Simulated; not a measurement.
## Run report: W7Si8, geometry relaxation (part 1 of 5)

- system: W7Si8 (interface cell, 45 atoms in the cell)
- method: DFT PBE, scalar-relativistic, plane waves, PAW, no spin polarisation

The structure derives from an entry of the Crystallography Open Database. It belongs to a series of runs on one base structure; here: film shifted by (0.5, 0.5) in the plane.

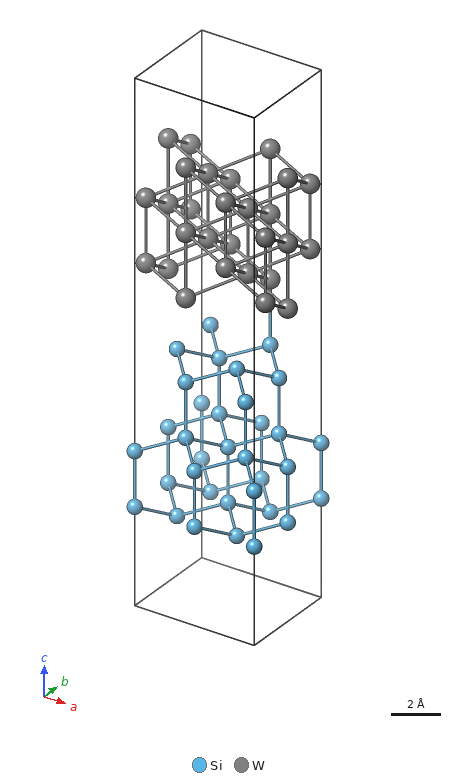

Fig. 1: The starting structure (ball-and-stick view of the cell of the calculation, with the vacuum cut short, seen slightly off an axis).

Key numbers

- outcome: converged
- electrons treated: 390
- free energy: −233319.5856 eV
- work function, top face: 4.12 eV
- work function, bottom face: 4.55 eV
- Fermi energy: 4.641 eV
- gap on the k-point mesh: none (metallic)
- final volume: 1577.69 Å³
- work function (upper face): 4.12 eV
- largest force (length of the vector) at the end: 0.011 eV/Å
- hardware: 8 threads of Intel Xeon (Granite Rapids), 32 GiB of memory available, shared host
- wall time: 14 min (CPU time 1.6 h)
- peak memory: 11 GiB

Notes

The electronic state found may not be the lowest one. Notes on the run: the exchange-correlation potential is rough where the density is thin. Spin–orbit coupling is left out, which matters for W.

Input
```yaml
crystal:
  lattice:
    - [7.7354122101, 0.0, 0.0]
    - [-3.8677061051, 6.6990634827, 0.0]
    - [0.0, 0.0, 30.4455602267]
  atoms:
    - { symbol: Si, position: [0.1666666667, 0.3333333333, 0.2463413366] }
    - { symbol: Si, position: [0.6666666667, 0.3333333333, 0.2463413366] }
    - { symbol: Si, position: [0.1666666667, 0.8333333333, 0.2463413366] }
    - { symbol: Si, position: [0.6666666667, 0.8333333333, 0.2463413366] }
    - { symbol: Si, position: [0.0, 0.5, 0.2722726119] }
    - { symbol: Si, position: [0.5, 0.5, 0.2722726119] }
    - { symbol: Si, position: [0.0, 0.0, 0.2722726119] }
    - { symbol: Si, position: [0.5, 0.0, 0.2722726119] }
    - { symbol: Si, position: [0.0, 0.5, 0.3500664376] }
    - { symbol: Si, position: [0.5, 0.5, 0.3500664376] }
    - { symbol: Si, position: [0.0, 0.0, 0.3500664376] }
    - { symbol: Si, position: [0.5, 0.0, 0.3500664376] }
    - { symbol: Si, position: [0.8333333333, 0.6666666667, 0.3759977129] }
    - { symbol: Si, position: [0.3333333333, 0.6666666667, 0.3759977129] }
    - { symbol: Si, position: [0.8333333333, 0.1666666667, 0.3759977129] }
    - { symbol: Si, position: [0.3333333333, 0.1666666667, 0.3759977129] }
    - { symbol: Si, position: [0.8333333333, 0.6666666667, 0.4537915387] }
    - { symbol: Si, position: [0.3333333333, 0.6666666667, 0.4537915387] }
    - { symbol: Si, position: [0.8333333333, 0.1666666667, 0.4537915387] }
    - { symbol: Si, position: [0.3333333333, 0.1666666667, 0.4537915387] }
    - { symbol: Si, position: [0.6666666667, 0.8333333333, 0.479722814] }
    - { symbol: Si, position: [0.1666666667, 0.8333333333, 0.479722814] }
    - { symbol: Si, position: [0.6666666667, 0.3333333333, 0.479722814] }
    - { symbol: Si, position: [0.1666666667, 0.3333333333, 0.479722814] }
    - { symbol: W, position: [0.6666666667, 0.8333333333, 0.5713617912] }
    - { symbol: W, position: [0.3333333333, 0.1666666667, 0.5713617912] }
    - { symbol: W, position: [0.0, 0.5, 0.5713617912] }
    - { symbol: W, position: [0.3333333322, 0.8333333333, 0.6017446032] }
    - { symbol: W, position: [0.9999999989, 0.1666666667, 0.6017446032] }
    - { symbol: W, position: [0.6666666655, 0.5, 0.6017446032] }
    - { symbol: W, position: [0.9999999977, 0.8333333333, 0.6321274152] }
    - { symbol: W, position: [0.6666666644, 0.1666666667, 0.6321274152] }
    - { symbol: W, position: [0.3333333311, 0.5, 0.6321274152] }
    - { symbol: W, position: [0.6666666633, 0.8333333333, 0.6625102273] }
    - { symbol: W, position: [0.3333333299, 0.1666666667, 0.6625102273] }
    - { symbol: W, position: [0.9999999966, 0.5, 0.6625102273] }
    - { symbol: W, position: [0.3333333288, 0.8333333333, 0.6928930393] }
    - { symbol: W, position: [0.9999999955, 0.1666666667, 0.6928930393] }
    - { symbol: W, position: [0.6666666621, 0.5, 0.6928930393] }
    - { symbol: W, position: [0.9999999943, 0.8333333333, 0.7232758514] }
    - { symbol: W, position: [0.666666661, 0.1666666667, 0.7232758514] }
    - { symbol: W, position: [0.3333333277, 0.5, 0.7232758514] }
    - { symbol: W, position: [0.6666666599, 0.8333333333, 0.7536586634] }
    - { symbol: W, position: [0.3333333265, 0.1666666667, 0.7536586634] }
    - { symbol: W, position: [0.9999999932, 0.5, 0.7536586634] }
basis:
  ecutwfc: 420
kpoints:
  mp_grid: { grid: [6, 6, 1] }
hamiltonian:
  xc: pbe
scf:
  occupations: { method: gaussian, width: 0.1 }
output:
  forces: true
  eigenvalues: true
  populations: true
  write_density: true
  write_potential: true
  elf: true
  volumetric_format: npy
relax:
  adjacent_minimum: "off"
  f_tol: 0.03
  max_steps: 70
efield:
  axis: 3
  dipole_correction: true
  ramp_width: 0.04
```

Run as:
```bash
dft run input.yaml --threads 8 --pin off --max-ram 20480MiB --backend cpu --events-out ev --progress --plain --runs-dir out
```

What the program printed
```
Engine: dft, x86_64-unknown-linux-gnu
Pseudopotentials: kind: paw
Pseudopotential: Si, paw, valence charge 4, recommended cutoff 420 eV (normal), Si.paw
Pseudopotential: W, paw, valence charge 14, recommended cutoff 420 eV (normal), W.paw
Functional definition: PBE
  parameter kappa = 0.804
  parameter beta = 0.06672455060314922
  exchange = pbe_x(kappa = kappa, mu = beta*pi^2/3)
  correlation = pbe_c(beta = beta)
Crystal: 45 atoms, lattice volume = 1577.689 Å³
Basis set: ecut = 420 eV, 30767 PW (Γ), exchange–correlation on 108×108×432 points (8 copies of the dense FFT grid, shifted against one another)
Bands: 240, of which v1, the nominal top of the filled ones, is band 195 counted from 1 (194 counted from 0)
Symmetry: 3 space group operations
Space group: P3 (ITA 143), of the structure as read, at distance tolerance 1.2e-4 Å
k-points: 8 of 36 (time reversal used)
Non-local potential: Si, projectors of the file, l = 0: 2, l = 1: 2, l = 2: 2
Non-local potential: W, projectors of the file, l = 0: 3, l = 1: 2, l = 2: 2, l = 3: 1
PAW form: soft (Blöchl's): semilocal exchange-correlation on the pseudo side does not see the compensation charge
PAW one-centre angular grid: Si, 110 points (default); XC on 64 Gauss nodes
PAW one-centre angular grid: W, 590 points (default); XC on 64 Gauss nodes
Initial density: superposition of atomic densities (neutral atoms: chi_scale 0, normalization atom), corrected by the library's trained network
Initial wavefunctions: pseudopotential atomic-orbital guess
Functional: x = pbe(κ = 0.804, μ = 0.2195149727645171), c = pbe(β = 0.06672455060314922)
SCF iter   1: F=—  HF=-233311.051332 eV  |F-HF|=—  |Δ(HF+E_count)|=         —  Δρ=7.68e-3  dr2=3.22e1  ethr=1.77e-3  p=0.232 e·Å  D=2.66e-2 V/Å  ΔV_dip=-0.81 eV  dr2_dipole=2.70e1  V_vac-E_F(+/−)=4.30/5.11 eV  ⟨swp⟩=9.6  Hψ=9603  notcnv=0
efield: sawtooth ramp at fractional position 0.9800 (placed from the atoms, in the widest stretch of the axis that holds none; the zero of the levels goes with the place), width 0.0400; the density the first Hamiltonian is built on has a dipole p = 0.232 e·Å; the dipole correction subtracts the counter field D = 2.66e-2 V/Å, which shifts the + side's vacuum level by -0.81 eV against the − side's; the planar-averaged density in the ramp window peaks in size at 1.0e-4 e/Å³
preconditioner: auto → LDOS  [metal: Δε(μ)=0.015 eV  Ē_g=5.177 eV  σ=0.100 eV  W_gap=0.08  n_scr=278 (ndim 8)  ℏωp=13.9 eV  f_vac=0.380  D(μ)=30.74/eV (n_scr^D=168)  β→1.0]
SCF iter   2: F=—  HF=-233310.793165 eV  |F-HF|=—  |Δ(HF+E_count)|=   2.58e-1  Δρ=3.78e-3  dr2=7.61e-1  ethr=1.77e-3  p=0.236 e·Å  D=2.71e-2 V/Å  ΔV_dip=-0.82 eV  dr2_dipole=2.48e-2  V_vac-E_F(+/−)=4.03/4.86 eV  ⟨swp⟩=2.0  Hψ=2325  notcnv=0  defer=223
SCF iter   3: F=—  HF=-233310.756409 eV  |F-HF|=—  |Δ(HF+E_count)|=   3.68e-2  Δρ=2.68e-3  dr2=3.87e-1  ethr=1.95e-4  p=0.224 e·Å  D=2.56e-2 V/Å  ΔV_dip=-0.78 eV  dr2_dipole=1.30e-4  V_vac-E_F(+/−)=4.05/4.83 eV  ⟨swp⟩=2.0  Hψ=2583  notcnv=0  defer=243
SCF iter   4: F=—  HF=-233310.720917 eV  |F-HF|=—  |Δ(HF+E_count)|=   3.55e-2  Δρ=6.61e-4  dr2=3.62e-2  ethr=9.93e-5  p=0.226 e·Å  D=2.59e-2 V/Å  ΔV_dip=-0.79 eV  dr2_dipole=1.12e-3  V_vac-E_F(+/−)=4.03/4.81 eV  ⟨swp⟩=2.0  Hψ=2453  notcnv=0  defer=243
SCF iter   5: F=—  HF=-233310.717902 eV  |F-HF|=—  |Δ(HF+E_count)|=   3.02e-3  Δρ=4.21e-4  dr2=1.78e-2  ethr=9.27e-6  p=0.223 e·Å  D=2.56e-2 V/Å  ΔV_dip=-0.78 eV  dr2_dipole=3.85e-3  V_vac-E_F(+/−)=4.01/4.79 eV  ⟨swp⟩=2.0  Hψ=2515  notcnv=0  defer=243
SCF iter   6: F=—  HF=-233310.717053 eV  |F-HF|=—  |Δ(HF+E_count)|=   8.49e-4  Δρ=2.02e-4  dr2=4.12e-3  ethr=4.56e-6  p=0.218 e·Å  D=2.50e-2 V/Å  ΔV_dip=-0.76 eV  dr2_dipole=1.06e-3  V_vac-E_F(+/−)=4.00/4.76 eV  ⟨swp⟩=2.0  Hψ=2034  notcnv=0  defer=155
SCF iter   7: F=—  HF=-233310.716827 eV  |F-HF|=—  |Δ(HF+E_count)|=   2.26e-4  Δρ=7.60e-5  dr2=2.74e-4  ethr=1.06e-6  p=0.214 e·Å  D=2.46e-2 V/Å  ΔV_dip=-0.75 eV  dr2_dipole=6.71e-6  V_vac-E_F(+/−)=3.99/4.74 eV  ⟨swp⟩=2.0  Hψ=2409  notcnv=0  defer=155
SCF iter   8: F=—  HF=-233310.716831 eV  |F-HF|=—  |Δ(HF+E_count)|=   4.82e-6  Δρ=3.87e-5  dr2=9.12e-5  ethr=7.02e-8  p=0.213 e·Å  D=2.45e-2 V/Å  ΔV_dip=-0.75 eV  dr2_dipole=1.85e-5  V_vac-E_F(+/−)=3.99/4.74 eV  ⟨swp⟩=2.5  Hψ=2504  notcnv=0  defer=155
SCF iter   9: F=—  HF=-233310.716828 eV  |F-HF|=—  |Δ(HF+E_count)|=   3.55e-6  Δρ=1.49e-5  dr2=2.86e-5  ethr=2.34e-8  p=0.213 e·Å  D=2.44e-2 V/Å  ΔV_dip=-0.74 eV  dr2_dipole=1.88e-5  V_vac-E_F(+/−)=4.00/4.74 eV  ⟨swp⟩=2.0  Hψ=2423  notcnv=0  defer=155
SCF iter  10: F=-233310.716819 eV  HF=-233310.716827 eV  |F-HF|=8.08e-6  |Δ(HF+E_count)|=   4.77e-7  Δρ=6.75e-6  dr2=5.51e-6  ethr=5.77e-9  p=0.213 e·Å  D=2.44e-2 V/Å  ΔV_dip=-0.74 eV  dr2_dipole=3.68e-6  V_vac-E_F(+/−)=4.00/4.74 eV  ⟨swp⟩=30.6  Hψ=19865  notcnv=0
SCF 1 converged in 10 iterations: F = -233310.716819 eV  dr2 = 5.51e-6
  greatest PAW one-centre occupation: 1.000 electrons in one spin orbital (limit 2), on the W atom at site 24 (counted from 0), in its partial waves of l = 0
relax step   1: F+E_penalty+E_count = -233310.71681934 eV  Δ(F+E_penalty+E_count) = +0.000e0 eV  max|allowed force component| = 2.647e0 eV/Å  Δτ_max = 0.0000 Å  (10 SCF iters, dr2 threshold 2.25e-5 eV, accepted)
Initial density: handed on by an earlier stage of this run
Initial wavefunctions: those handed on with the density
iter 1 solved again at ethr=2.29e-3 eV; its pass at ethr=3.10e-3 eV (dr2=8.94e0 eV) is discarded
SCF iter   1: F=—  HF=-233312.500078 eV  |F-HF|=—  |Δ(HF+E_count)|=         —  Δρ=8.32e-3  dr2=9.28e0  ethr=2.29e-3  p=0.213 e·Å  D=2.44e-2 V/Å  ΔV_dip=-0.74 eV  dr2_dipole=7.25e0  V_vac-E_F(+/−)=4.01/4.75 eV  ⟨swp⟩=1.0  Hψ=6619  notcnv=0  defer=16
efield: sawtooth ramp at fractional position 0.9800 (handed on by an earlier solve), width 0.0400; the density the first Hamiltonian is built on has a dipole p = 0.213 e·Å; the dipole correction subtracts the counter field D = 2.44e-2 V/Å, which shifts the + side's vacuum level by -0.74 eV against the − side's; the planar-averaged density in the ramp window peaks in size at 2.1e-6 e/Å³
preconditioner: auto → LDOS  [metal: Δε(μ)=0.021 eV  Ē_g=5.269 eV  σ=0.100 eV  W_gap=0.12  n_scr=278 (ndim 8)  ℏωp=13.9 eV  f_vac=0.389  D(μ)=34.33/eV (n_scr^D=228)  β→1.0]
SCF iter   2: F=—  HF=-233312.431967 eV  |F-HF|=—  |Δ(HF+E_count)|=   6.81e-2  Δρ=4.75e-3  dr2=1.23e0  ethr=2.29e-3  p=0.194 e·Å  D=2.22e-2 V/Å  ΔV_dip=-0.68 eV  dr2_dipole=2.76e-2  V_vac-E_F(+/−)=4.01/4.69 eV  ⟨swp⟩=2.0  Hψ=2467  notcnv=0  defer=16
SCF iter   3: F=—  HF=-233312.281020 eV  |F-HF|=—  |Δ(HF+E_count)|=   1.51e-1  Δρ=2.26e-3  dr2=2.71e-1  ethr=3.16e-4  p=0.156 e·Å  D=1.78e-2 V/Å  ΔV_dip=-0.54 eV  dr2_dipole=2.98e-2  V_vac-E_F(+/−)=4.16/4.70 eV  ⟨swp⟩=3.0  Hψ=3007  notcnv=0  defer=98
SCF iter   4: F=—  HF=-233312.250048 eV  |F-HF|=—  |Δ(HF+E_count)|=   3.10e-2  Δρ=3.61e-4  dr2=1.04e-2  ethr=6.96e-5  p=0.152 e·Å  D=1.75e-2 V/Å  ΔV_dip=-0.53 eV  dr2_dipole=6.77e-3  V_vac-E_F(+/−)=4.17/4.70 eV  ⟨swp⟩=2.0  Hψ=2938  notcnv=0  defer=220
SCF iter   5: F=—  HF=-233312.250683 eV  |F-HF|=—  |Δ(HF+E_count)|=   6.34e-4  Δρ=1.39e-4  dr2=7.66e-4  ethr=2.67e-6  p=0.146 e·Å  D=1.68e-2 V/Å  ΔV_dip=-0.51 eV  dr2_dipole=3.29e-4  V_vac-E_F(+/−)=4.18/4.70 eV  ⟨swp⟩=2.0  Hψ=2912  notcnv=0  defer=227
SCF iter   6: F=—  HF=-233312.250747 eV  |F-HF|=—  |Δ(HF+E_count)|=   6.43e-5  Δρ=5.03e-5  dr2=1.74e-4  ethr=1.97e-7  p=0.142 e·Å  D=1.63e-2 V/Å  ΔV_dip=-0.50 eV  dr2_dipole=6.14e-5  V_vac-E_F(+/−)=4.20/4.70 eV  ⟨swp⟩=3.0  Hψ=3173  notcnv=0  defer=227
SCF iter   7: F=-233312.250727 eV  HF=-233312.250768 eV  |F-HF|=4.15e-5  |Δ(HF+E_count)|=   2.14e-5  Δρ=2.12e-5  dr2=3.64e-5  ethr=2.56e-8  p=0.140 e·Å  D=1.61e-2 V/Å  ΔV_dip=-0.49 eV  dr2_dipole=1.51e-5  V_vac-E_F(+/−)=4.21/4.70 eV  ⟨swp⟩=27.5  Hψ=22286  notcnv=0
SCF 2 converged in 7 iterations: F = -233312.250727 eV  dr2 = 3.64e-5
[... from here on the iterations of each SCF are left out, up to the last one ...]
relax step   2: F+E_penalty+E_count = -233312.25072691 eV  Δ(F+E_penalty+E_count) = -1.534e0 eV  max|allowed force component| = 8.531e-1 eV/Å  Δτ_max = 0.1949 Å  (7 SCF iters, dr2 threshold 1.00e-4 eV, accepted)
[... from here on the SCF iterations and repeated set-up lines of each step are left out, up to the last step ...]
SCF 3 converged in 9 iterations: F = -233313.574063 eV  dr2 = 1.54e-5
relax step   3: F+E_penalty+E_count = -233313.57406274 eV  Δ(F+E_penalty+E_count) = -1.323e0 eV  max|allowed force component| = 6.625e-1 eV/Å  Δτ_max = 0.1946 Å  (9 SCF iters, dr2 threshold 4.55e-5 eV, accepted)
SCF 4 converged in 9 iterations: F = -233314.980877 eV  dr2 = 3.54e-5
relax step   4: F+E_penalty+E_count = -233314.98087657 eV  Δ(F+E_penalty+E_count) = -1.407e0 eV  max|allowed force component| = 8.637e-1 eV/Å  Δτ_max = 0.2000 Å  (9 SCF iters, dr2 threshold 4.56e-5 eV, accepted)
SCF 5 converged in 8 iterations: F = -233316.124019 eV  dr2 = 5.77e-5
relax step   5: F+E_penalty+E_count = -233316.12401943 eV  Δ(F+E_penalty+E_count) = -1.143e0 eV  max|allowed force component| = 6.372e-1 eV/Å  Δτ_max = 0.1946 Å  (8 SCF iters, dr2 threshold 1.00e-4 eV, accepted)
SCF 6 converged in 9 iterations: F = -233316.910184 eV  dr2 = 4.99e-5
relax step   6: F+E_penalty+E_count = -233316.91018369 eV  Δ(F+E_penalty+E_count) = -7.862e-1 eV  max|allowed force component| = 8.331e-1 eV/Å  Δτ_max = 0.1946 Å  (9 SCF iters, dr2 threshold 1.00e-4 eV, accepted)
SCF 7 converged in 9 iterations: F = -233317.392559 eV  dr2 = 4.00e-5
relax step   7: F+E_penalty+E_count = -233317.39255889 eV  Δ(F+E_penalty+E_count) = -4.824e-1 eV  max|allowed force component| = 8.642e-1 eV/Å  Δτ_max = 0.2000 Å  (9 SCF iters, dr2 threshold 1.00e-4 eV, accepted)
SCF 8 converged in 9 iterations: F = -233317.650500 eV  dr2 = 5.26e-5
relax step   8: F+E_penalty+E_count = -233317.65050030 eV  Δ(F+E_penalty+E_count) = -2.579e-1 eV  max|allowed force component| = 4.522e-1 eV/Å  Δτ_max = 0.1949 Å  (9 SCF iters, dr2 threshold 1.00e-4 eV, accepted)
SCF 9 converged in 7 iterations: F = -233317.952362 eV  dr2 = 5.01e-5
relax step   9: F+E_penalty+E_count = -233317.95236249 eV  Δ(F+E_penalty+E_count) = -3.019e-1 eV  max|allowed force component| = 5.409e-1 eV/Å  Δτ_max = 0.1946 Å  (7 SCF iters, dr2 threshold 5.60e-5 eV, accepted)
SCF 10 converged in 8 iterations: F = -233318.309412 eV  dr2 = 3.26e-5
relax step  10: F+E_penalty+E_count = -233318.30941193 eV  Δ(F+E_penalty+E_count) = -3.570e-1 eV  max|allowed force component| = 7.463e-1 eV/Å  Δτ_max = 0.1960 Å  (8 SCF iters, dr2 threshold 8.01e-5 eV, accepted)
SCF 11 converged in 6 iterations: F = -233318.858818 eV  dr2 = 4.13e-5
relax step  11: F+E_penalty+E_count = -233318.85881783 eV  Δ(F+E_penalty+E_count) = -5.494e-1 eV  max|allowed force component| = 8.195e-1 eV/Å  Δτ_max = 0.1946 Å  (6 SCF iters, dr2 threshold 1.00e-4 eV, accepted)
SCF 12 converged in 8 iterations: F = -233319.407051 eV  dr2 = 9.58e-6
relax step  12: F+E_penalty+E_count = -233319.40705085 eV  Δ(F+E_penalty+E_count) = -5.482e-1 eV  max|allowed force component| = 3.934e-1 eV/Å  Δτ_max = 0.1947 Å  (8 SCF iters, dr2 threshold 1.00e-4 eV, accepted)
SCF 13 converged in 8 iterations: F = -233319.548585 eV  dr2 = 1.17e-5
relax step  13: F+E_penalty+E_count = -233319.54858515 eV  Δ(F+E_penalty+E_count) = -1.415e-1 eV  max|allowed force component| = 2.057e-1 eV/Å  Δτ_max = 0.1950 Å  (8 SCF iters, dr2 threshold 3.57e-5 eV, accepted)
SCF 14 converged in 8 iterations: F = -233319.565115 eV  dr2 = 6.10e-6
relax step  14: F+E_penalty+E_count = -233319.56511469 eV  Δ(F+E_penalty+E_count) = -1.653e-2 eV  max|allowed force component| = 2.057e-1 eV/Å  Δτ_max = 0.2000 Å  (8 SCF iters, dr2 threshold 9.75e-6 eV, accepted)
SCF 15 converged in 6 iterations: F = -233319.583995 eV  dr2 = 1.78e-6
relax step  15: F+E_penalty+E_count = -233319.58399451 eV  Δ(F+E_penalty+E_count) = -1.888e-2 eV  max|allowed force component| = 6.327e-2 eV/Å  Δτ_max = 0.0677 Å  (6 SCF iters, dr2 threshold 1.16e-5 eV, accepted)
SCF 16 converged in 8 iterations: F = -233319.584924 eV  dr2 = 4.28e-8
relax step  16: F+E_penalty+E_count = -233319.58492417 eV  Δ(F+E_penalty+E_count) = -9.297e-4 eV  max|allowed force component| = 3.690e-2 eV/Å  Δτ_max = 0.0101 Å  (8 SCF iters, accepted)
SCF 17 converged in 8 iterations: F = -233319.584871 eV  dr2 = 2.68e-8
relax step  17: F+E_penalty+E_count = -233319.58487051 eV  Δ(F+E_penalty+E_count) = +5.365e-5 eV  max|allowed force component| = 3.808e-2 eV/Å  Δτ_max = 0.0137 Å  (8 SCF iters, rejected (line search))
```
